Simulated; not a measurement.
# TiNbB2(001) (Amm2 bulk, slab 11 Å thick): simulated STM

Aim: relax TiNbB2(001) (Amm2 bulk, slab 11 Å thick), then simulate its STM images at several biases.

Computed with an electronic-structure code (DFT PBEsol, scalar-relativistic, plane waves, PAW, unless a step's input says otherwise).

## (1) The system as given

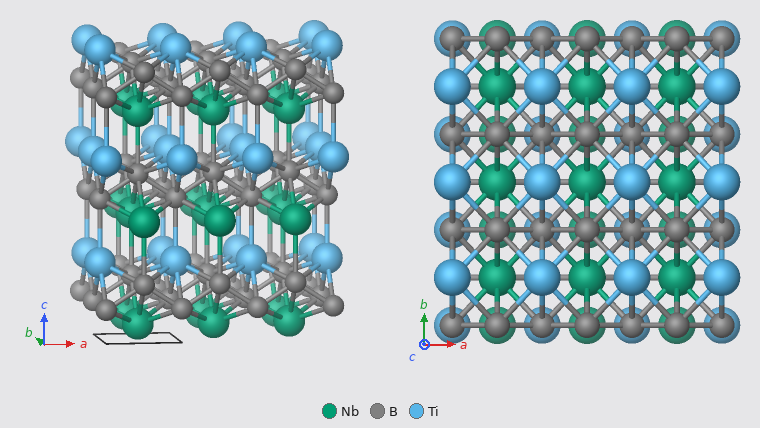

The starting structure, seen from the side (left, normal up) and from above (right) (niobium teal, boron grey, titanium blue; 3×3 surface cells (two deep in side views), with atoms on the cell's edges repeated; the outline under the slab is one cell, and the vacuum is left out).

Structure file:

```
CELL_PARAMETERS angstrom
3.10046 0.00000 0.00000
0.00000 3.29677 0.00000
0.00000 0.00000 29.18467
ATOMIC_POSITIONS crystal
Nb 0.50000 0.50000 0.30838
B 0.00000 0.00000 0.33506
B 0.50000 0.00000 0.36918
Ti 0.00000 0.50000 0.39474
Nb 0.50000 0.00000 0.45682
B 0.00000 0.50000 0.48350
B 0.50000 0.50000 0.51762
Ti 0.00000 0.00000 0.54318
Nb 0.50000 0.50000 0.60526
B 0.00000 0.00000 0.63194
B 0.50000 0.00000 0.66606
Ti 0.00000 0.50000 0.69162
```

Slab cut from the bulk at the bulk's listed lattice constants, lower half held.

## (2) Relaxing the atoms

The input, input.yaml:

```yaml
crystal:
  lattice:
    - [3.1004604, 0.0, 0.0]
    - [0.0, 3.29677336, 0.0]
    - [0.0, 0.0, 29.1846679159]
  atoms:
    - { symbol: Nb, position: [0.5, 0.5, 0.3083811002] }
    - { symbol: B, position: [0.0, 0.0, 0.3350605401] }
    - { symbol: B, position: [0.5, 0.0, 0.3691830501] }
    - { symbol: Ti, position: [0.0, 0.5, 0.3947441301] }
    - { symbol: Nb, position: [0.5, 0.0, 0.45681849] }
    - { symbol: B, position: [0.0, 0.5, 0.48349792] }
    - { symbol: B, position: [0.5, 0.5, 0.51762044] }
    - { symbol: Ti, position: [0.0, 0.0, 0.54318151] }
    - { symbol: Nb, position: [0.5, 0.5, 0.6052558699] }
    - { symbol: B, position: [0.0, 0.0, 0.6319353099] }
    - { symbol: B, position: [0.5, 0.0, 0.6660578299] }
    - { symbol: Ti, position: [0.0, 0.5, 0.6916188998] }
basis:
  ecutwfc: 420.0
  fft_grid_basis: typed
kpoints:
  mp_grid: { grid: [8, 8, 1] }
hamiltonian:
  xc: pbesol
scf:
  occupations: { method: gaussian, width: 0.1 }
output:
  forces: true
  eigenvalues: true
efield:
  axis: 3
  dipole_correction: true
  ramp_width: 0.04
relax:
  adjacent_minimum: "off"
  f_tol: 0.04
  max_steps: 40
  constraints: [{ sites: [0, 1, 2, 3, 4, 5] }]
```

The run is started by

```
> dft run input.yaml --threads 1 --pin off --max-ram 2211MiB --backend cpu --events-out ev --progress --plain --runs-dir out
```

Standard output:

```text
Warning: RAYON_NUM_THREADS=1 ignored (pool sized by the plan → 1); use --threads N
Engine: dft, aarch64-unknown-linux-gnu
Pseudopotentials: kind: paw
Pseudopotential: Nb, paw, valence charge 13, recommended cutoff 420 eV (normal), Nb.paw
Pseudopotential: B, paw, valence charge 3, recommended cutoff 420 eV (normal), B.paw
Pseudopotential: Ti, paw, valence charge 12, recommended cutoff 420 eV (normal), Ti.paw
Functional definition: PBEsol
  exchange = pbesol_x
  correlation = pbesol_c
Crystal: 12 atoms, lattice volume = 298.312 Å³
Basis set: ecut = 420 eV, 5889 PW (Γ), exchange–correlation on 48×48×400 points (8 copies of the dense FFT grid, shifted against one another)
Bands: 59, of which v1, the nominal top of the filled ones, is band 47 counted from 1 (46 counted from 0)
Symmetry: 4 space group operations
Space group: Pmm2 (ITA 25), of the structure as read, at distance tolerance 6.7e-5 Å
k-points: 25 of 64
Non-local potential: Nb, projectors of the file, l = 0: 3, l = 1: 2, l = 2: 2, l = 3: 1
Non-local potential: B, projectors of the file, l = 0: 2, l = 1: 2, l = 2: 1
Non-local potential: Ti, projectors of the file, l = 0: 3, l = 1: 2, l = 2: 3, l = 3: 1
PAW form: soft (Blöchl's): semilocal exchange-correlation on the pseudo side does not see the compensation charge
PAW frozen core: Nb, regenerated for the run's functional, and the local potential with it (the file was generated under x = pbe(κ = 0.804, μ = 0.2195149727645171), c = pbe(β = 0.06672455060314922))
PAW frozen core: B, regenerated for the run's functional, and the local potential with it (the file was generated under x = pbe(κ = 0.804, μ = 0.2195149727645171), c = pbe(β = 0.06672455060314922))
PAW frozen core: Ti, regenerated for the run's functional, and the local potential with it (the file was generated under x = pbe(κ = 0.804, μ = 0.2195149727645171), c = pbe(β = 0.06672455060314922))
PAW one-centre angular grid: Nb, 590 points (default); XC on 64 Gauss nodes
PAW one-centre angular grid: B, 110 points (default); XC on 64 Gauss nodes
PAW one-centre angular grid: Ti, 590 points (default); XC on 64 Gauss nodes
Initial density: superposition of atomic densities (neutral atoms: chi_scale 0, normalization atom), corrected by the library's trained network
Initial wavefunctions: pseudopotential atomic-orbital guess
Functional: x = pbesol(κ = 0.804, μ = 0.12345679012345678), c = pbesol(β = 0.046)
SCF iter   1: F=—  HF=-21831.366232 eV  |F-HF|=—  |Δ(HF+E_count)|=         —  Δρ=1.91e-2  dr2=3.74e1  ethr=1.77e-3  p=-0.032 e·Å  D=-1.94e-2 V/Å  ΔV_dip=0.57 eV  dr2_dipole=2.51e1  V_vac-E_F(+/−)=4.10/3.54 eV  ⟨swp⟩=7.5  Hψ=6755  notcnv=0
efield: sawtooth ramp at fractional position 0.9800 (placed from the atoms, in the widest stretch of the axis that holds none; the zero of the levels goes with the place), width 0.0400; the density the first Hamiltonian is built on has a dipole p = -0.032 e·Å; the dipole correction subtracts the counter field D = -1.94e-2 V/Å, which shifts the + side's vacuum level by +0.57 eV against the − side's; the planar-averaged density in the ramp window peaks in size at 2.5e-5 e/Å³
preconditioner: auto → LDOS  [metal: Δε(μ)=0.009 eV  Ē_g=5.519 eV  σ=0.100 eV  W_gap=0.05  n_scr=60 (ndim 8)  ℏωp=14.4 eV  f_vac=0.490  D(μ)=6.81/eV (n_scr^D=34)  β→1.0]
SCF iter   2: F=—  HF=-21831.068994 eV  |F-HF|=—  |Δ(HF+E_count)|=   2.97e-1  Δρ=1.62e-2  dr2=1.22e1  ethr=1.77e-3  p=0.104 e·Å  D=6.28e-2 V/Å  ΔV_dip=-1.83 eV  dr2_dipole=8.39e0  V_vac-E_F(+/−)=2.12/3.95 eV  ⟨swp⟩=3.0  Hψ=2282  notcnv=0  defer=142
SCF iter   3: F=—  HF=-21830.821224 eV  |F-HF|=—  |Δ(HF+E_count)|=   2.48e-1  Δρ=2.96e-3  dr2=2.34e-1  ethr=1.77e-3  p=0.053 e·Å  D=3.20e-2 V/Å  ΔV_dip=-0.93 eV  dr2_dipole=2.23e-2  V_vac-E_F(+/−)=2.91/3.85 eV  ⟨swp⟩=2.2  Hψ=1682  notcnv=0  defer=140
SCF iter   4: F=—  HF=-21830.813758 eV  |F-HF|=—  |Δ(HF+E_count)|=   7.47e-3  Δρ=3.27e-3  dr2=6.12e-1  ethr=2.51e-4  p=0.033 e·Å  D=2.00e-2 V/Å  ΔV_dip=-0.58 eV  dr2_dipole=4.31e-1  V_vac-E_F(+/−)=3.30/3.89 eV  ⟨swp⟩=2.3  Hψ=1929  notcnv=0  defer=119  recentre
SCF iter   5: F=—  HF=-21830.805736 eV  |F-HF|=—  |Δ(HF+E_count)|=   8.02e-3  Δρ=5.42e-4  dr2=4.56e-3  ethr=2.51e-4  p=0.022 e·Å  D=1.33e-2 V/Å  ΔV_dip=-0.39 eV  dr2_dipole=2.23e-4  V_vac-E_F(+/−)=3.48/3.87 eV  ⟨swp⟩=1.8  Hψ=1489  notcnv=0  defer=115
SCF iter   6: F=—  HF=-21830.806017 eV  |F-HF|=—  |Δ(HF+E_count)|=   2.82e-4  Δρ=3.89e-4  dr2=4.85e-3  ethr=4.90e-6  p=0.016 e·Å  D=9.78e-3 V/Å  ΔV_dip=-0.29 eV  dr2_dipole=2.09e-3  V_vac-E_F(+/−)=3.59/3.87 eV  ⟨swp⟩=2.5  Hψ=1908  notcnv=0  defer=115
SCF iter   7: F=—  HF=-21830.805955 eV  |F-HF|=—  |Δ(HF+E_count)|=   6.27e-5  Δρ=9.07e-5  dr2=1.62e-4  ethr=4.90e-6  p=0.014 e·Å  D=8.52e-3 V/Å  ΔV_dip=-0.25 eV  dr2_dipole=3.05e-5  V_vac-E_F(+/−)=3.63/3.88 eV  ⟨swp⟩=1.2  Hψ=1366  notcnv=0  defer=115
SCF iter   8: F=-21830.805968 eV  HF=-21830.805984 eV  |F-HF|=1.67e-5  |Δ(HF+E_count)|=   2.95e-5  Δρ=5.03e-5  dr2=2.05e-5  ethr=4.30e-8  p=0.012 e·Å  D=7.54e-3 V/Å  ΔV_dip=-0.22 eV  dr2_dipole=3.52e-6  V_vac-E_F(+/−)=3.66/3.88 eV  ⟨swp⟩=16.8  Hψ=8743  notcnv=0
SCF 1 converged in 8 iterations: F = -21830.805968 eV  dr2 = 2.05e-5
relax step   1: F+E_penalty+E_count = -21830.80596752 eV  Δ(F+E_penalty+E_count) = +0.000e0 eV  max|allowed force component| = 1.143e0 eV/Å  Δτ_max = 0.0000 Å  (8 SCF iters, dr2 threshold 4.00e-5 eV, accepted)
[... 13 lines left out ...]
relax step   2: F+E_penalty+E_count = -21830.88318529 eV  Δ(F+E_penalty+E_count) = -7.722e-2 eV  max|allowed force component| = 8.259e-1 eV/Å  Δτ_max = 0.1948 Å  (7 SCF iters, dr2 threshold 8.16e-5 eV, accepted)
[... 9 lines left out ...]
relax step   3: F+E_penalty+E_count = -21830.90501086 eV  Δ(F+E_penalty+E_count) = -2.183e-2 eV  max|allowed force component| = 9.673e-2 eV/Å  Δτ_max = 0.0571 Å  (6 SCF iters, dr2 threshold 4.26e-5 eV, accepted)
[... 11 lines left out ...]
relax step   4: F+E_penalty+E_count = -21830.90654539 eV  Δ(F+E_penalty+E_count) = -1.535e-3 eV  max|allowed force component| = 6.837e-2 eV/Å  Δτ_max = 0.0344 Å  (8 SCF iters, accepted)
[... 11 lines left out ...]
relax step   5: F+E_penalty+E_count = -21830.90694025 eV  Δ(F+E_penalty+E_count) = -3.949e-4 eV  max|allowed force component| = 6.251e-3 eV/Å  Δτ_max = 0.0076 Å  (7 SCF iters, accepted)
SCF converged after 7 iterations
Free energy (F): -21830.906940 eV
Harris-Foulkes:  -21830.906940 eV  (|F-HF|=1.54e-9)
Internal energy: -21830.877834 eV  (E = F + TS)
E sigma→0 (E₀):  -21830.892387 eV
Entropy (-TS):   -0.029106 eV (-2.426 meV/atom)
Fermi energy:    5.128093 eV
Dipole field:    D = 0.013881 V/Å  (p = 0.022884 e·Å, saw-weighted, corrected)
Work function:   Φ+ = 3.4681 eV   Φ− = 3.8732 eV
Levels:          The Fermi level and band energies are counted from a zero that moves with the ramp; work functions are not
--- Per-component energies (eV) ---
  E_band       = -1505.847654
  E_kinetic    = 2292.117988
  E_local      = -121833.905358  (includes V_loc(G=0)·N_el)
  E_nonlocal   = 453.810082
  E_hartree    = 59833.874046
  E_xc         = -1008.638529
  E_vxc        = -1234.888675  (∫ρ·V_xc dr)
  E_paw        = -12571.400984  (= ΣΔE_a)
  E_vpaw       = -850.837672  (= ΣTr[D̂ρ^β])
  E_aug_tail   = 0.000351  (compensation charges beyond the density's cutoff)
  E_efield     = 0.000159  (sawtooth field / dipole correction)
  E_vefield    = 0.095915  (∫n·V_field dr)
  E_ewald      = 51002.191865
  E_core_change = 1.072545  (= ΣΔE_core)
  E_smearing   = -0.029106  (= −TS)
  E_closure    = -0.000000  (closes the sum)
  Σ components = -21830.906940   (vs F -21830.906940, Δ=0.00e0)
--- Forces (eV/Å), atoms counted from 1 ---
  atom   1  Nb     0.00000000     0.00000000     1.01809618
  atom   2  B      0.00000000     0.00000000     0.32681897
  atom   3  B     -0.00000000     0.00000000    -0.50034873
  atom   4  Ti    -0.00000000     0.00000000    -0.58917990
  atom   5  Nb    -0.00000000     0.00000000    -0.03798909
  atom   6  B     -0.00000000     0.00000000    -0.21427071
  atom   7  B     -0.00000000     0.00000000    -0.00625088
  atom   8  Ti     0.00000000     0.00000000     0.00393528
  atom   9  Nb     0.00000000     0.00000000     0.00063163
  atom  10  B     -0.00000000     0.00000000    -0.00342784
  atom  11  B      0.00000000     0.00000000     0.00046960
  atom  12  Ti     0.00000000     0.00000000     0.00154564
  max |Σ_I F_I| component: 3.02e-5 eV/Å
--- Band table (eV; the first three rows and the last of 25) ---
  k-point 0: bands = ["-51.8280", "-51.1318", "-50.9650", "-49.9420", "-49.2508", "-49.1692", "-28.3917", "-28.1006", "-28.0285", "-27.5583", "-27.5145", "-27.4178", "-27.3918", "-27.3494", "-27.2085", "-26.1560", "-25.9287", "-25.7501", "-25.4223", "-25.3589", "-25.3334", "-25.2461", "-25.1417", "-25.0395", "-6.0959", "-5.9007", "-5.4723", "-1.5156", "-1.2503", "-0.9504", "2.0127", "2.1624", "2.2884", "2.2994", "2.3647", "2.4097", "2.5269", "2.6475", "2.7635", "2.9140", "2.9765", "3.0881", "3.8304", "4.0914", "4.5793", "5.0801", "5.1463", "6.0583", "6.5114", "6.5255", "6.5261", "6.6623", "6.7881", "6.9668", "7.2247", "7.2886", "7.5288", "7.5581", "7.5685"]
[... 3 lines left out ...]
--- Relaxed structure (5 steps of the walk, 5 accepted, 0 SCFs on fresh bases) ---
  F+E_penalty+E_count = -21830.90694025 eV   max|allowed force component| = 6.251e-3 eV/Å
  atoms:
    - { symbol: Nb, position: [0.49999999999999994, 0.49999999999999994, 0.30838110020000004] }
    - { symbol: B, position: [0.0, 0.0, 0.3350605401000001] }
    - { symbol: B, position: [0.49999999999999994, 0.0, 0.3691830501000001] }
    - { symbol: Ti, position: [0.0, 0.49999999999999994, 0.39474413010000003] }
    - { symbol: Nb, position: [0.49999999999999994, 0.0, 0.4568184900000001] }
    - { symbol: B, position: [0.0, 0.49999999999999994, 0.4834979200000001] }
    - { symbol: B, position: [0.49999999999999994, 0.49999999999999994, 0.5171649099194411] }
    - { symbol: Ti, position: [-2.4205362673912317e-18, 0.0, 0.541637388257964] }
    - { symbol: Nb, position: [0.49999999999999994, 0.49999999999999994, 0.6043183661277052] }
    - { symbol: B, position: [-3.0342352311482775e-18, 0.0, 0.6299996939565474] }
    - { symbol: B, position: [0.49999999999999994, 0.0, 0.6626653782941608] }
    - { symbol: Ti, position: [-8.93969613438517e-18, 0.49999999999999994, 0.6859160399196244] }
```

Run time: 4.1 min. Hardware: 1 thread of Arm Neoverse V2, shared host; peak memory 0.67 GiB.

Relaxation path:

```csv
step,energy from step 1 (eV/cell),largest force component (eV/Å)
1,0.0000,1.1429
2,-0.0772,0.8259
3,-0.0990,0.0967
4,-0.1006,0.0684
5,-0.1010,0.0063
```

Step 1 is the start.

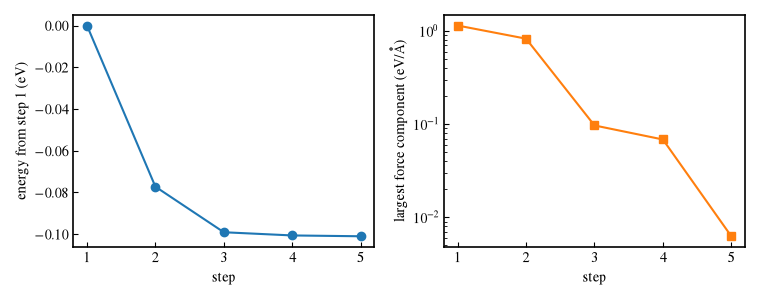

Energy and largest force along the relaxation.

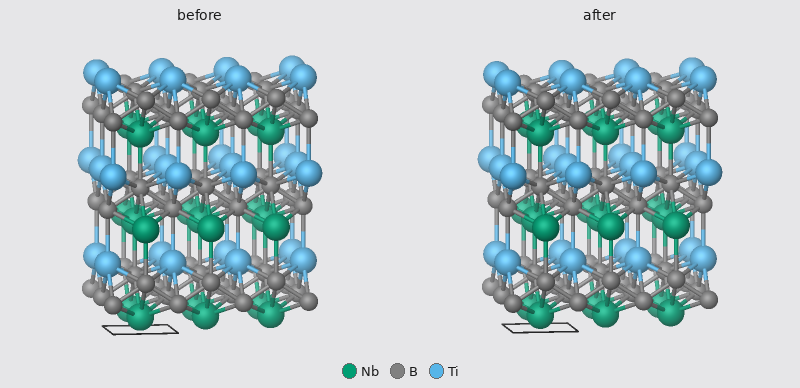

Before and after, at one scale.

The cell repeats along c, and a dipole correction in the vacuum removes the field between the copies.

Atoms 1, 2, 3, 4, 5, 6, counted from 1, stay fixed.

From the log: work function 3.47 eV (top face), 3.87 eV (bottom face); dipole along +c 0.023 e·Å per cell.

[end of part 1 of 2]
